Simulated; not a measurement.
**BH3Br (doublet): one geometry, many settings at distance B1–H4 along a hydrogen transfer = 1.542 Å**

Aim: run BH3Br (doublet) at one geometry under a spread of methods and options, and see what each costs and gives.

Program: an electronic-structure code, Gaussian basis. Level of theory: the settings change from run to run. These are calculated values, not measurements.

8 further runs of the same task are left out: 1 for a known fault of the program, 5 that didn't finish, 2 set aside as unsound or not needed.

## 1. What is computed

The geometry derives from fragments relaxed apart (PBE0/def2-TZVP) and kept rigid, so it is no stationary point. A hydrogen atom is moved between rigid fragments. No spin-orbit coupling is included. The filled d shell of Br may be among the frozen orbitals whatever the setting's name suggests; the logs give the count.

5 atoms, charge 0, spin multiplicity 2.

Atoms are counted from 1 here; the program's logs count them from 0.

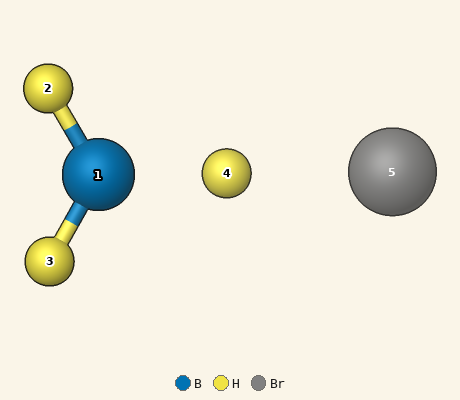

The structure; boron blue, hydrogen yellow, bromine grey; atoms are numbered from 1 in the order of the file.

Coordinates:

```xyz
5
BBrH3
B    -3.0187    0.0000    0.0000
H    -3.6155    1.0336    0.0000
H    -3.6155   -1.0336    0.0000
H    -1.4767    0.0000    0.0000
Br    0.5183    0.0000    0.0000
```

## 2. HF/cc-pVDZ

in.yaml

```yaml
crystal:
  periodic: [false, false, false]
  atoms:
    - {symbol: B, position_ang: [-3.018725, 0.000000, 0.000000]}
    - {symbol: H, position_ang: [-3.615459, 1.033571, 0.000000]}
    - {symbol: H, position_ang: [-3.615459, -1.033571, 0.000000]}
    - {symbol: H, position_ang: [-1.476725, 0.000000, 0.000000]}
    - {symbol: Br, position_ang: [0.518275, 0.000000, 0.000000]}
basis:
  gaussian: {orbitals: cc-pVDZ}
magnetization: {spin_polarized: false, initial_magnetization: 1}
hamiltonian: {xc: hf}
scf: {lower_state_search: light}
output: {orbitals: {seedname: orbitals}}
```

The run is started by

```
dft run in.yaml --threads 1 --pin off --events-out ev --progress --plain --max-ram 2393MiB
```

What it wrote:

```text
Functional definition: HF
  name "HF"
  cite "Fock, Z. Phys. 61, 126 (1930) doi:10.1007/BF01340294"
  parent pbe
  exchange = exact_x
  correlation = 0
577 factors; integrals over basis functions are off by at most 1.3e-3 eV
mean field evaluation 1: about -70712.8660 eV, gradient 1.4e1 eV
mean field evaluation 2: about -70712.8801 eV, gradient 1.4e1 eV
mean field evaluation 4: about -70714.4386 eV, gradient 2.2e0 eV
mean field evaluation 8: about -70714.5902 eV, gradient 7.2e-1 eV
mean field evaluation 16: about -70661.3844 eV, gradient 4.6e1 eV
mean field evaluation 32: about -70713.8802 eV, gradient 1.4e0 eV
mean field evaluation 64: about -70714.0794 eV, gradient 1.1e0 eV
mean field -70714.60392814 eV, -2598.7137622789 hartree, gradient 1.4e-5 eV, S^2 0.750000; 3 other end points of the search recorded, 0 dependent functions left out
reference -70714.60392814 eV, -2598.7137622789 hartree; 22, 21 occupied and 34, 35 virtual orbitals, 577 factors
Total energy: -70714.60392814 eV, -2598.7137622789 hartree
```

Run time: 0.93 s. Hardware: 1 thread of Intel Xeon 6975P-C, shared host.

## 3. HF/6-31G

in.yaml, as its differences from that of step 2:

```diff
@@ -9,6 +9,6 @@
 basis:
-  gaussian: {orbitals: cc-pVDZ}
+  gaussian: {orbitals: 6-31G}
 magnetization: {spin_polarized: false, initial_magnetization: 1}
 hamiltonian: {xc: hf}
-scf: {lower_state_search: light}
+accuracy: high
 output: {orbitals: {seedname: orbitals}}
```

The command is unchanged.

What it wrote:

```text
Functional definition: HF
  name "HF"
  cite "Fock, Z. Phys. 61, 126 (1930) doi:10.1007/BF01340294"
  parent pbe
  exchange = exact_x
  correlation = 0
774 factors; integrals over basis functions are off by at most 3.7e-9 eV
mean field evaluation 1: about -70703.4291 eV, gradient 1.4e1 eV
mean field evaluation 2: about -70703.4282 eV, gradient 1.4e1 eV
mean field evaluation 4: about -70705.1375 eV, gradient 2.6e0 eV
mean field evaluation 8: about -70705.3157 eV, gradient 1.8e-1 eV
mean field evaluation 16: about -70649.6947 eV, gradient 3.5e1 eV
mean field evaluation 32: about -70704.8970 eV, gradient 3.3e0 eV
mean field evaluation 64: about -70704.5283 eV, gradient 3.2e0 eV
mean field -70705.31592372 eV, -2598.3724344123 hartree, gradient 1.8e-8 eV, S^2 0.750000; 4 other end points of the search recorded, 0 dependent functions left out
reference -70705.31592372 eV, -2598.3724344123 hartree; 22, 21 occupied and 22, 23 virtual orbitals, 774 factors
Total energy: -70705.31592372 eV, -2598.3724344123 hartree
```

Run time: 1.1 s. Hardware: 1 thread of Intel Xeon 6975P-C, shared host.

## 4. CCSD/6-31G*

in.yaml, as its differences from that of step 3:

```diff
@@ -9,6 +9,6 @@
 basis:
-  gaussian: {orbitals: 6-31G}
+  gaussian: {orbitals: "6-31G*"}
 magnetization: {spin_polarized: false, initial_magnetization: 1}
-hamiltonian: {xc: hf}
-accuracy: high
-output: {orbitals: {seedname: orbitals}}
+hamiltonian: {xc: {name: B3LYP}}
+correlation: {method: ccsd, electrons: outside_noble_gas}
+output: {forces: true}
```

Launched as before.

What it wrote:

```text
Functional definition: B3LYP
  name "B3LYP"
  cite "Stephens, Devlin, Chabalowski & Frisch, J. Phys. Chem. 98, 11623 (1994) doi:10.1021/j100096a001"
  cite "Becke, Phys. Rev. A 38, 3098 (1988) doi:10.1103/PhysRevA.38.3098"
  cite "Lee, Yang & Parr, Phys. Rev. B 37, 785 (1988) doi:10.1103/PhysRevB.37.785"
  cite "Vosko, Wilk & Nusair, Can. J. Phys. 58, 1200 (1980) doi:10.1139/p80-159"
  parameter a0 = 0.2
  parameter ax = 0.72
  parameter ac = 0.81
  exchange = (1 - a0 - ax)*slater_x + ax*b88_x + a0*exact_x
  correlation = (1 - ac)*vwn_rpa_c + ac*lyp_c
566 factors; integrals over basis functions are off by at most 1.1e-3 eV
mean field evaluation 1: about -70761.0823 eV, gradient 8.7e0 eV
mean field evaluation 2: about -70761.0906 eV, gradient 8.7e0 eV
mean field evaluation 4: about -70761.3762 eV, gradient 3.5e0 eV
mean field evaluation 8: about -70761.4100 eV, gradient 1.3e-1 eV
mean field evaluation 16: about -70761.4101 eV, gradient 4.3e-6 eV
mean field evaluation 32: about -70760.3199 eV, gradient 5.7e-1 eV
mean field -70761.41011281 eV, -2600.4338578392 hartree, gradient 4.3e-6 eV, S^2 0.750000; 4 other end points of the search recorded, 0 dependent functions left out
mean field evaluation 64: about -70706.9793 eV, gradient 1.9e0 eV
mean field evaluation 96: about -70707.0815 eV, gradient 1.1e-1 eV
15 core orbitals not correlated: weight in the atoms' cores, before any rotation towards them, 1.000 or more for the frozen orbitals, at most 0.000 for the correlated occupied ones
reference -70706.41922725 eV, -2598.4129800693 hartree; 7, 6 occupied and 34, 35 virtual orbitals, 566 factors
second order -5.12432318 eV of doubles, -0.29077686 eV of singles
cycle   1  -5.94573250 eV  change   -5.3e-1 eV  update   5.5e-2
cycle   2  -6.13289764 eV  change   -1.9e-1 eV  update   2.1e-2
cycle   3  -6.16481920 eV  change   -3.2e-2 eV  update   8.1e-3
cycle   4  -6.16651861 eV  change   -1.7e-3 eV  update   3.6e-3
cycle   5  -6.16687570 eV  change   -3.6e-4 eV  update   1.5e-3
cycle   6  -6.16676600 eV  change    1.1e-4 eV  update   6.4e-4
cycle   7  -6.16679091 eV  change   -2.5e-5 eV  update   2.9e-4
cycle   8  -6.16687385 eV  change   -8.3e-5 eV  update   1.4e-4
cycle   9  -6.16687966 eV  change   -5.8e-6 eV  update   4.3e-5
cycle  10  -6.16687096 eV  change    8.7e-6 eV  update   1.3e-5
cycle  11  -6.16687361 eV  change   -2.7e-6 eV  update   5.6e-6
cycle  12  -6.16687488 eV  change   -1.3e-6 eV  update   2.3e-6
cycle  13  -6.16687627 eV  change   -1.4e-6 eV  update   9.8e-7
cycle  14  -6.16687651 eV  change   -2.3e-7 eV  update   3.5e-7
the calculation of the forces begins
Total energy: -70712.58610376 eV, -2598.6396086008 hartree
Atom 0 at    -3.018725     0.000000     0.000000 Å, force     2.187272     0.000000    -0.000000 eV/Å
Atom 1 at    -3.615459     1.033571     0.000000 Å, force     0.355015     0.152290     0.000000 eV/Å
Atom 2 at    -3.615459    -1.033571     0.000000 Å, force     0.355015    -0.152290    -0.000000 eV/Å
Atom 3 at    -1.476725     0.000000     0.000000 Å, force    -2.796276     0.000000     0.000000 eV/Å
Atom 4 at     0.518275     0.000000     0.000000 Å, force    -0.101025    -0.000000    -0.000000 eV/Å
Dipole moment:    -0.490738     0.000000    -0.000000 e Å
```

It took 6 s on 1 thread of Intel Xeon 6975P-C, shared host.

From the report: correlation -6.1669 eV; T1 0.022; largest double amplitude 0.07. The orbitals are Kohn-Sham ones, so correlation energy and T1 don't compare with those on Hartree-Fock orbitals.

## 5. BCCD on UHF/cc-pVDZ

in.yaml, as its differences from that of step 4:

```diff
@@ -9,6 +9,4 @@
 basis:
-  gaussian: {orbitals: "6-31G*"}
-magnetization: {spin_polarized: false, initial_magnetization: 1}
-hamiltonian: {xc: {name: B3LYP}}
-correlation: {method: ccsd, electrons: outside_noble_gas}
-output: {forces: true}
+  gaussian: {orbitals: cc-pVDZ}
+magnetization: {spin_polarized: true, initial_magnetization: 1}
+correlation: {method: bccd, electrons: outside_noble_gas}
```

Launched as before.

What it wrote:

```text
Functional definition: HF
  name "HF"
  cite "Fock, Z. Phys. 61, 126 (1930) doi:10.1007/BF01340294"
  parent pbe
  exchange = exact_x
  correlation = 0
577 factors; integrals over basis functions are off by at most 1.3e-3 eV
mean field evaluation 1: about -70712.9889 eV, gradient 1.1e1 eV
mean field evaluation 2: about -70713.0032 eV, gradient 1.1e1 eV
mean field evaluation 4: about -70714.6168 eV, gradient 2.2e0 eV
mean field evaluation 8: about -70714.7970 eV, gradient 1.6e-1 eV
mean field evaluation 16: about -70714.3421 eV, gradient 5.2e0 eV
mean field evaluation 32: about -70713.9907 eV, gradient 1.0e-6 eV
mean field evaluation 64: about -70714.1942 eV, gradient 4.3e0 eV
mean field evaluation 96: about -70714.1135 eV, gradient 1.6e0 eV
mean field evaluation 128: about -70713.9907 eV, gradient 5.6e-4 eV
mean field evaluation 160: about -70710.5725 eV, gradient 1.1e0 eV
mean field evaluation 192: about -70710.5038 eV, gradient 2.8e-3 eV
mean field evaluation 224: about -70713.9804 eV, gradient 8.6e-3 eV
mean field evaluation 256: about -70709.7381 eV, gradient 8.3e-3 eV
mean field evaluation 288: about -70714.7557 eV, gradient 1.1e0 eV
mean field evaluation 320: about -70713.4539 eV, gradient 7.5e0 eV
mean field evaluation 352: about -70713.9907 eV, gradient 3.0e-6 eV
mean field -70714.79797165 eV, -2598.7208932464 hartree, gradient 9.1e-6 eV, S^2 0.787942; 12 other end points of the search recorded, 0 dependent functions left out
determinant -70714.79797165 eV, -2598.7208932464 hartree, with singles and doubles -70721.13097025 eV, -2598.9536266524 hartree
determinant -70713.99073633 eV, -2598.6912278958 hartree, with singles and doubles -70720.31070720 eV, -2598.9234825412 hartree
determinant -70713.98042491 eV, -2598.6908489579 hartree, with singles and doubles -70720.30112012 eV, -2598.9231302227 hartree
15 core orbitals not correlated: weight in the atoms' cores, before any rotation towards them, 1.000 or more for the frozen orbitals, at most 0.000 for the correlated occupied ones
reference -70714.79797165 eV, -2598.7208932464 hartree; 7, 6 occupied and 34, 35 virtual orbitals, 577 factors
second order -5.27847221 eV of doubles, -0.00000000 eV of singles
cycle   1  -6.32902384 eV  change    4.0e-3 eV  update   3.7e-3
cycle   2  -6.32798020 eV  change    1.0e-3 eV  update   1.5e-3
cycle   3  -6.32760924 eV  change    3.7e-4 eV  update   8.1e-4
cycle   4  -6.32788050 eV  change   -2.7e-4 eV  update   2.7e-4
cycle   5  -6.32797117 eV  change   -9.1e-5 eV  update   1.4e-4
cycle   6  -6.32799165 eV  change   -2.0e-5 eV  update   7.6e-5
cycle   7  -6.32799309 eV  change   -1.4e-6 eV  update   3.5e-5
cycle   8  -6.32798821 eV  change    4.9e-6 eV  update   1.4e-5
Total energy: -70721.12595985 eV, -2598.9534425238 hartree
```

Run time: 5.5 s. Hardware: 1 thread of Intel Xeon 6975P-C, shared host.

From the report: ⟨S²⟩ of the determinant 0.788 (pure doublet: 0.75); correlation -6.3280 eV; largest double amplitude 0.06.

## 6. BCCD on ROHF/cc-pVDZ

in.yaml, as its differences from that of step 5:

```diff
@@ -10,3 +10,4 @@
   gaussian: {orbitals: cc-pVDZ}
-magnetization: {spin_polarized: true, initial_magnetization: 1}
+magnetization: {spin_polarized: false, initial_magnetization: 1}
 correlation: {method: bccd, electrons: outside_noble_gas}
+output: {forces: true}
```

Same command.

What it wrote:

```text
Functional definition: HF
  name "HF"
  cite "Fock, Z. Phys. 61, 126 (1930) doi:10.1007/BF01340294"
  parent pbe
  exchange = exact_x
  correlation = 0
577 factors; integrals over basis functions are off by at most 1.3e-3 eV
mean field evaluation 1: about -70712.8660 eV, gradient 1.4e1 eV
mean field evaluation 2: about -70712.8801 eV, gradient 1.4e1 eV
mean field evaluation 4: about -70714.4386 eV, gradient 2.2e0 eV
mean field evaluation 8: about -70714.5902 eV, gradient 7.2e-1 eV
mean field evaluation 16: about -70714.0718 eV, gradient 9.1e0 eV
mean field evaluation 32: about -70713.7816 eV, gradient 4.8e0 eV
mean field evaluation 64: about -70714.2075 eV, gradient 2.7e0 eV
mean field evaluation 96: about -70713.8921 eV, gradient 3.5e-1 eV
mean field evaluation 128: about -70713.2207 eV, gradient 1.1e1 eV
mean field evaluation 160: about -70709.6290 eV, gradient 3.6e-2 eV
mean field evaluation 192: about -70714.6039 eV, gradient 7.2e-3 eV
mean field evaluation 224: about -70710.5254 eV, gradient 2.4e-2 eV
mean field evaluation 256: about -70709.6291 eV, gradient 1.8e-1 eV
mean field evaluation 288: about -70713.8840 eV, gradient 3.1e-6 eV
mean field -70714.60392814 eV, -2598.7137622789 hartree, gradient 2.9e-6 eV, S^2 0.750000; 12 other end points of the search recorded, 0 dependent functions left out
mean field evaluation 320: about -70714.0445 eV, gradient 6.7e-1 eV
mean field evaluation 352: about -70713.9804 eV, gradient 1.7e-4 eV
determinant -70714.60392814 eV, -2598.7137622789 hartree, with singles and doubles -70721.12573408 eV, -2598.9534342269 hartree
determinant -70713.89430796 eV, -2598.6876842186 hartree, with singles and doubles -70720.30650855 eV, -2598.9233282437 hartree
determinant -70713.88401941 eV, -2598.6873061211 hartree, with singles and doubles -70720.29692663 eV, -2598.9229761148 hartree
15 core orbitals not correlated: weight in the atoms' cores, before any rotation towards them, 1.000 or more for the frozen orbitals, at most 0.000 for the correlated occupied ones
reference -70714.60392814 eV, -2598.7137622789 hartree; 7, 6 occupied and 34, 35 virtual orbitals, 577 factors
second order -5.40358585 eV of doubles, -0.08819888 eV of singles
cycle   1  -6.52456928 eV  change   -2.8e-3 eV  update   5.9e-3
cycle   2  -6.52228735 eV  change    2.3e-3 eV  update   3.2e-3
cycle   3  -6.52033635 eV  change    2.0e-3 eV  update   1.8e-3
cycle   4  -6.52041191 eV  change   -7.6e-5 eV  update   6.7e-4
cycle   5  -6.52052251 eV  change   -1.1e-4 eV  update   2.6e-4
cycle   6  -6.52054118 eV  change   -1.9e-5 eV  update   1.4e-4
cycle   7  -6.52057114 eV  change   -3.0e-5 eV  update   6.3e-5
cycle   8  -6.52058366 eV  change   -1.3e-5 eV  update   1.9e-5
cycle   9  -6.52058332 eV  change    3.4e-7 eV  update   5.4e-6
cycle  10  -6.52058294 eV  change    3.8e-7 eV  update   2.3e-6
cycle  11  -6.52058306 eV  change   -1.2e-7 eV  update   9.5e-7
cycle  12  -6.52058318 eV  change   -1.2e-7 eV  update   3.9e-7
cycle  13  -6.52058320 eV  change   -1.8e-8 eV  update   1.8e-7
the calculation of the forces begins
Total energy: -70721.12451134 eV, -2598.9533892917 hartree
Atom 0 at    -3.018725     0.000000     0.000000 Å, force     2.486851     0.000000    -0.000000 eV/Å
Atom 1 at    -3.615459     1.033571     0.000000 Å, force     0.195423     0.407466    -0.000000 eV/Å
Atom 2 at    -3.615459    -1.033571     0.000000 Å, force     0.195423    -0.407466     0.000000 eV/Å
Atom 3 at    -1.476725     0.000000     0.000000 Å, force    -2.621839     0.000000     0.000000 eV/Å
Atom 4 at     0.518275     0.000000     0.000000 Å, force    -0.255858     0.000000    -0.000000 eV/Å
Dipole moment:    -0.442286     0.000000     0.000000 e Å
```

Run time: 7 s. Hardware: 1 thread of Intel Xeon 6975P-C, shared host.

From the report: correlation -6.5206 eV; largest double amplitude 0.06.

(Continued in part 2 of 2.)
